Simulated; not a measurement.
# C2H5FN2: single points with varied inputs

How do the results and run time of C2H5FN2 respond when the settings are drawn wide?

Method: the settings change from run to run; program: unnamed code, Gaussian basis.

## 1. The relaxed structure

The geometry comes from an earlier relaxation with PBE0-D4 in a triple-zeta def2 set; it is a stationary point, not always the lowest conformer.

SMILES `C/N=C(/N)F`, 10 atoms, charge 0, spin multiplicity 1.

Atoms are counted from 1 here; the program's logs count them from 0.

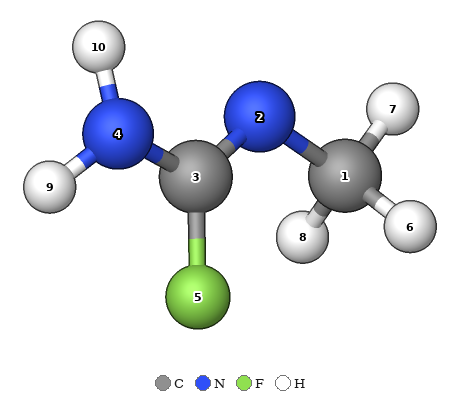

The structure; carbon grey, nitrogen blue, fluorine green, hydrogen white; atoms are numbered from 1 in the order of the file.

## 2. CCSD/def2-SVPD

Options: atoms shaken by 0.15 Å, correlated electrons set to all.

Contents of in.yaml:

```yaml
crystal:
  periodic: [false, false, false]
  atoms:
    - {symbol: C, position_ang: [-1.535770, 0.492734, 0.893293]}
    - {symbol: N, position_ang: [-0.419702, -0.574273, 0.379000]}
    - {symbol: C, position_ang: [0.748138, -0.194220, -0.157595]}
    - {symbol: N, position_ang: [1.782302, -0.850066, -0.855413]}
    - {symbol: F, position_ang: [0.916129, 1.311843, -0.715167]}
    - {symbol: H, position_ang: [-0.943440, 1.191698, 1.385170]}
    - {symbol: H, position_ang: [-2.372514, -0.438547, 1.389456]}
    - {symbol: H, position_ang: [-1.961920, 0.908530, -0.073670]}
    - {symbol: H, position_ang: [2.414182, -0.421467, -1.236236]}
    - {symbol: H, position_ang: [1.462511, -1.882053, -0.052739]}
basis:
  gaussian: {orbitals: def2-SVPD}
hamiltonian: {xc: {name: HF}}
correlation: {method: ccsd, electrons: all}
```

Started as:

```
dft run in.yaml --threads 4 --pin off --events-out ev --progress --plain --max-ram 10444MiB
```

Standard output:

```text
Functional definition: HF
  name "HF"
  cite "Fock, Z. Phys. 61, 126 (1930) doi:10.1007/BF01340294"
  parent pbe
  exchange = exact_x
  correlation = 0
1410 factors; integrals over basis functions are off by at most 1.0e-3 eV
mean field evaluation 1: about -7792.3371 eV, gradient 4.2e1 eV
mean field evaluation 2: about -7792.4218 eV, gradient 4.2e1 eV
mean field evaluation 4: about -7796.5763 eV, gradient 4.3e0 eV
mean field evaluation 8: about -7796.6832 eV, gradient 7.6e-1 eV
mean field evaluation 16: about -7792.3357 eV, gradient 4.2e1 eV
mean field -7796.69079323 eV, -286.5231018643 hartree, gradient 8.2e-6 eV, S^2 0.000000; 0 other end points of the search recorded, 0 dependent functions left out; unrestricted orbitals would lower it
reference -7796.69079323 eV, -286.5231018643 hartree; 20, 20 occupied and 123, 123 virtual orbitals, 1410 factors
second order -24.11788723 eV of doubles, -0.00000000 eV of singles
cycle   1  -23.78840114 eV  change    3.3e-1 eV  update   1.5e-1
cycle   2  -24.56871085 eV  change   -7.8e-1 eV  update   5.2e-2
cycle   3  -24.81160991 eV  change   -2.4e-1 eV  update   2.6e-2
cycle   4  -24.80720100 eV  change    4.4e-3 eV  update   6.7e-3
cycle   5  -24.80406336 eV  change    3.1e-3 eV  update   3.0e-3
cycle   6  -24.80621034 eV  change   -2.1e-3 eV  update   1.1e-3
cycle   7  -24.80613306 eV  change    7.7e-5 eV  update   4.4e-4
cycle   8  -24.80586457 eV  change    2.7e-4 eV  update   2.2e-4
cycle   9  -24.80585193 eV  change    1.3e-5 eV  update   9.8e-5
cycle  10  -24.80591079 eV  change   -5.9e-5 eV  update   4.1e-5
cycle  11  -24.80584761 eV  change    6.3e-5 eV  update   2.1e-5
cycle  12  -24.80585810 eV  change   -1.0e-5 eV  update   9.6e-6
Total energy: -7821.49665133 eV, -287.4347003354 hartree
```

Run time: 11 s. Hardware: 4 threads of Intel Xeon Platinum 8488C, shared host; peak memory 1.4 GiB.

T1 0.016.

## 3. CCSD/6-31++G**

This run has atoms shaken by 0.03 Å, a grid of angular degree 11, 2 DIIS vectors.

Contents of in.yaml:

```yaml
crystal:
  periodic: [false, false, false]
  atoms:
    - {symbol: C, position_ang: [-1.468173, 0.417997, 0.716125]}
    - {symbol: N, position_ang: [-0.376373, -0.487076, 0.349890]}
    - {symbol: C, position_ang: [0.592722, -0.094143, -0.259264]}
    - {symbol: N, position_ang: [1.736679, -0.891146, -0.508242]}
    - {symbol: F, position_ang: [0.787169, 1.181314, -0.688831]}
    - {symbol: H, position_ang: [-1.046052, 1.299365, 1.350396]}
    - {symbol: H, position_ang: [-2.212951, -0.100910, 1.237952]}
    - {symbol: H, position_ang: [-1.909685, 0.924040, -0.246453]}
    - {symbol: H, position_ang: [2.294582, -0.545133, -1.373146]}
    - {symbol: H, position_ang: [1.591639, -1.775244, -0.432505]}
basis:
  gaussian: {orbitals: "6-31++G**", final_grid: {core_spheres: 5, valence_spheres: 4, degree: 11}}
hamiltonian: {xc: {name: HF}}
correlation: {method: ccsd, diis_vectors: 2}
```

The command is unchanged.

Standard output, cut to the lines that bear on the results:

```text
Functional definition: HF
  name "HF"
  cite "Fock, Z. Phys. 61, 126 (1930) doi:10.1007/BF01340294"
  parent pbe
[...]
1123 factors; integrals over basis functions are off by at most 9.8e-4 eV
[...]
mean field -7808.66431714 eV, -286.9631207520 hartree, gradient 1.3e-6 eV, S^2 0.000000; 0 other end points of the search recorded, 0 dependent functions left out
5 core orbitals not correlated: weight in the atoms' cores, before any rotation towards them, 1.000 or more for the frozen orbitals, at most 0.000 for the correlated occupied ones
reference -7808.66431714 eV, -286.9631207520 hartree; 15, 15 occupied and 105, 105 virtual orbitals, 1123 factors
second order -21.51023577 eV of doubles, -0.00000000 eV of singles
cycle   1  -21.66244517 eV  change   -1.5e-1 eV  update   1.1e-1
[...]
cycle  11  -22.36078451 eV  change    1.2e-5 eV  update   9.3e-6
Total energy: -7831.02510164 eV, -287.7848644259 hartree
```

It took 4.1 s on 4 threads of Intel Xeon Platinum 8488C, shared host; peak memory 0.74 GiB.

T1 0.013.

## 4. B2GP-PLYP/def2-TZVPD

This run has atoms shaken by 0.15 Å.

Contents of in.yaml:

```yaml
crystal:
  periodic: [false, false, false]
  atoms:
    - {symbol: C, position_ang: [-1.379389, 0.347984, 0.694379]}
    - {symbol: N, position_ang: [-0.611524, -0.519328, 0.372850]}
    - {symbol: C, position_ang: [0.562518, 0.112991, -0.339426]}
    - {symbol: N, position_ang: [1.793179, -0.500233, -0.556189]}
    - {symbol: F, position_ang: [0.851630, 1.141877, -0.777131]}
    - {symbol: H, position_ang: [-1.120999, 1.087735, 1.324673]}
    - {symbol: H, position_ang: [-2.067262, 0.008282, 1.133164]}
    - {symbol: H, position_ang: [-1.962924, 1.036217, -0.156992]}
    - {symbol: H, position_ang: [2.166786, -0.678797, -1.524033]}
    - {symbol: H, position_ang: [1.582897, -1.763439, -0.484566]}
basis:
  gaussian: {orbitals: def2-TZVPD}
hamiltonian: {xc: {name: B2GP-PLYP}}
output: {forces: true}
```

Same command.

Standard output, cut to the lines that bear on the results:

```text
Functional definition: B2GP-PLYP
  name "B2GP-PLYP"
  cite "Karton, Tarnopolsky, Lamère, Schatz & Martin, J. Phys. Chem. A 112, 12868 (2008) doi:10.1021/jp801805p"
  cite "Becke, Phys. Rev. A 38, 3098 (1988) doi:10.1103/PhysRevA.38.3098"
  cite "Lee, Yang & Parr, Phys. Rev. B 37, 785 (1988) doi:10.1103/PhysRevB.37.785"
[...]
1593 factors; integrals over basis functions are off by at most 1.3e-3 eV
[...]
mean field -7829.20042339 eV, -287.7178087370 hartree, gradient 7.3e-6 eV, S^2 0.000000; 0 other end points of the search recorded, 0 dependent functions left out
5 core orbitals not correlated: weight in the atoms' cores, before any rotation towards them, 1.000 or more for the frozen orbitals, at most 0.000 for the correlated occupied ones
reference -7829.20055143 eV, -287.7178134422 hartree; 15, 15 occupied and 213, 213 virtual orbitals, 1593 factors
[...]
Atom 0 at    -1.379389     0.347984     0.694379 Å, force    -3.997383    13.961500    -4.732947 eV/Å
Atom 1 at    -0.611524    -0.519328     0.372850 Å, force    16.369413    -5.986832    -8.239794 eV/Å
Atom 2 at     0.562518     0.112991    -0.339426 Å, force    -3.117352   -14.345952     5.308861 eV/Å
Atom 3 at     1.793179    -0.500233    -0.556189 Å, force    -0.058269   -10.593189     0.136918 eV/Å
Atom 4 at     0.851630     1.141877    -0.777131 Å, force    -1.531446    13.936114    -3.699878 eV/Å
Atom 5 at    -1.120999     1.087735     1.324673 Å, force     1.861671     3.039167     2.394913 eV/Å
Atom 6 at    -2.067262     0.008282     1.133164 Å, force   -10.559327    -5.093498     6.171959 eV/Å
Atom 7 at    -1.962924     1.036217    -0.156992 Å, force     1.100404    -1.384306     1.130668 eV/Å
Atom 8 at     2.166786    -0.678797    -1.524033 Å, force    -0.853488     1.755756     0.771189 eV/Å
Atom 9 at     1.582897    -1.763439    -0.484566 Å, force     0.785776     4.711239     0.758112 eV/Å
Dipole moment:     0.270243     0.045732    -0.362471 e Å
```

Wall time 11 s (4 threads of Intel Xeon Platinum 8488C, shared host); peak memory 0.84 GiB.

Largest force 19.279 eV/Å, dipole 2.18 D.

## 5. B2PLYP/def2-mTZVPP

Options: a grid of angular degree 23, finite nuclei, relativity set to none, the search for lower states set to full.

Contents of in.yaml:

```yaml
crystal:
  periodic: [false, false, false]
  atoms:
    - {symbol: C, position_ang: [-1.431161, 0.445137, 0.671700]}
    - {symbol: N, position_ang: [-0.377722, -0.489020, 0.350225]}
    - {symbol: C, position_ang: [0.630001, -0.089885, -0.266219]}
    - {symbol: N, position_ang: [1.743068, -0.821591, -0.550481]}
    - {symbol: F, position_ang: [0.788734, 1.178247, -0.708264]}
    - {symbol: H, position_ang: [-1.075355, 1.267958, 1.300914]}
    - {symbol: H, position_ang: [-2.215090, -0.081255, 1.215977]}
    - {symbol: H, position_ang: [-1.879086, 0.886498, -0.224988]}
    - {symbol: H, position_ang: [2.272348, -0.534246, -1.355917]}
    - {symbol: H, position_ang: [1.627362, -1.813244, -0.429847]}
basis:
  gaussian: {orbitals: def2-mTZVPP, final_grid: {core_spheres: 8, valence_spheres: 7, degree: 23}, nuclear_model: gaussian}
hamiltonian: {xc: {name: B2PLYP}, pseudopotentials: {relativity: none}}
scf: {lower_state_search: full}
```

Same command.

Standard output, cut to the lines that bear on the results:

```text
Functional definition: B2PLYP
  name "B2PLYP"
  cite "Grimme, J. Chem. Phys. 124, 034108 (2006) doi:10.1063/1.2148954"
  cite "Becke, Phys. Rev. A 38, 3098 (1988) doi:10.1103/PhysRevA.38.3098"
  cite "Lee, Yang & Parr, Phys. Rev. B 37, 785 (1988) doi:10.1103/PhysRevB.37.785"
[...]
1230 factors; integrals over basis functions are off by at most 1.0e-3 eV
[...]
mean field -7840.67538721 eV, -288.1395058793 hartree, gradient 6.8e-6 eV, S^2 0.000000; 0 other end points of the search recorded, 0 dependent functions left out
5 core orbitals not correlated: weight in the atoms' cores, before any rotation towards them, 1.000 or more for the frozen orbitals, at most 0.000 for the correlated occupied ones
reference -7840.67552931 eV, -288.1395111014 hartree; 15, 15 occupied and 115, 115 virtual orbitals, 1230 factors
second order -28.66255796 eV of doubles, -0.00000000 eV of singles
Total energy: -7848.41441996 eV, -288.4239100872 hartree
```

It took 1.4 s on 4 threads of Intel Xeon Platinum 8488C, shared host; peak memory 0.27 GiB.

## 6. revPBE0/def2-SVPD

Options: a grid of angular degree 47, D4 dispersion.

Changes to in.yaml since step 5:

```diff
@@ -14,4 +14,4 @@
 basis:
-  gaussian: {orbitals: def2-mTZVPP, final_grid: {core_spheres: 8, valence_spheres: 7, degree: 23}, nuclear_model: gaussian}
-hamiltonian: {xc: {name: B2PLYP}, pseudopotentials: {relativity: none}}
-scf: {lower_state_search: full}
+  gaussian: {orbitals: def2-SVPD, final_grid: {core_spheres: 20, valence_spheres: 16, degree: 47}}
+hamiltonian: {xc: {name: revPBE0}, dispersion: d4}
+output: {forces: true}
```

Launched as before.

Standard output, cut to the lines that bear on the results:

```text
Functional definition: revPBE0
  name "revPBE0"
  cite "Zhang & Yang, Phys. Rev. Lett. 80, 890 (1998) doi:10.1103/PhysRevLett.80.890"
  cite "Adamo & Barone, J. Chem. Phys. 110, 6158 (1999) doi:10.1063/1.478522"
  cite "Perdew, Burke & Ernzerhof, Phys. Rev. Lett. 77, 3865 (1996) doi:10.1103/PhysRevLett.77.3865"
[...]
1193 factors; their error is unknown
[...]
mean field -7843.29302063 eV, -288.2357021333 hartree, gradient 2.2e-5 eV, S^2 0.000000; 0 other end points of the search recorded, 0 dependent functions left out
[...]
reference -7843.29305968 eV, -288.2357035684 hartree; 20, 20 occupied and 123, 123 virtual orbitals, 1193 factors
Total energy: -7843.66425851 eV, -288.2493448736 hartree
Atom 0 at    -1.431161     0.445137     0.671700 Å, force     0.056520    -0.187949     0.004337 eV/Å
Atom 1 at    -0.377722    -0.489020     0.350225 Å, force    -0.378496    -0.037550     0.206537 eV/Å
Atom 2 at     0.630001    -0.089885    -0.266219 Å, force     0.301656    -0.001443    -0.092625 eV/Å
Atom 3 at     1.743068    -0.821591    -0.550481 Å, force     0.071073    -0.035875     0.002070 eV/Å
Atom 4 at     0.788734     1.178247    -0.708264 Å, force    -0.009993     0.235219    -0.072294 eV/Å
Atom 5 at    -1.075355     1.267958     1.300914 Å, force     0.081040     0.180355     0.136912 eV/Å
Atom 6 at    -2.215090    -0.081255     1.215977 Å, force    -0.195702    -0.102006     0.128213 eV/Å
Atom 7 at    -1.879086     0.886498    -0.224988 Å, force    -0.097337     0.099329    -0.198773 eV/Å
Atom 8 at     2.272348    -0.534246    -1.355917 Å, force     0.148767     0.029039    -0.138183 eV/Å
Atom 9 at     1.627362    -1.813244    -0.429847 Å, force     0.022474    -0.179119     0.023806 eV/Å
Dipole moment:     0.199760    -0.124140    -0.258407 e Å
```

It took 1.8 s on 4 threads of Intel Xeon Platinum 8488C, shared host; peak memory 0.33 GiB.

Largest force 0.433 eV/Å, dipole 1.68 D.

(Continued in part 2 of 2.)
